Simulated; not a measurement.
# The crystal structure of TiP₂O₇

TiP₂O₇ (space group P2₁/c, No. 14), a = 8.778 Å, b = 5.188 Å, c = 13.258 Å and β = 116.4°. The picture shows the structure after relaxing cell and atoms with PBEsol.

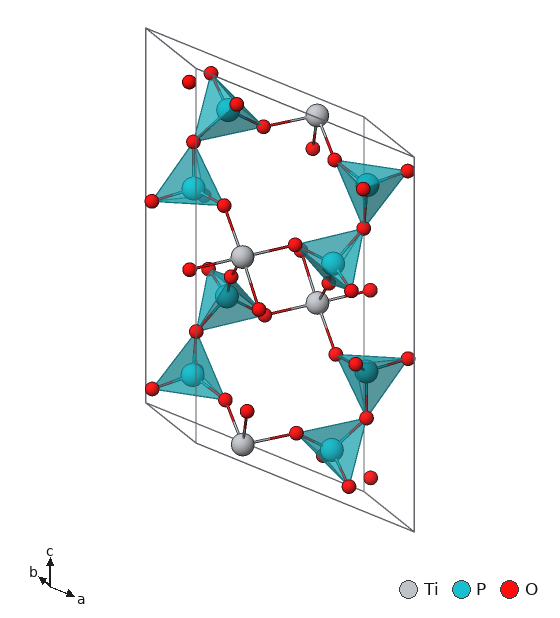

The P atoms sit inside the shaded polyhedra. Thin lines mark the conventional cell. Atoms beyond the cell are drawn where they complete the neighbours of those inside.

Around each Ti lie six O, at the corners of an octahedron, 1.92–1.95 Å away. Each P has four O neighbours, 1.52–1.60 Å away, at the corners of a tetrahedron. No two TiO₆ octahedra have an atom in common. The PO₄ tetrahedra share corners with one another. Taken together, the bonds run through the whole crystal in three dimensions.

The conventional cell holds 4 formula units in 540.8 Å³, which makes a density of 2.72 g/cm³. Whether TiP₂O₇ takes this structure at room conditions isn't tested here.

Measured cost: 5.1 min on 4 threads of Intel Xeon Platinum 8488C (Sapphire Rapids), shared host (cell relaxation, PBEsol, TiP2O7, 40 atoms, k-mesh 4×5×3, cutoff 420 eV).
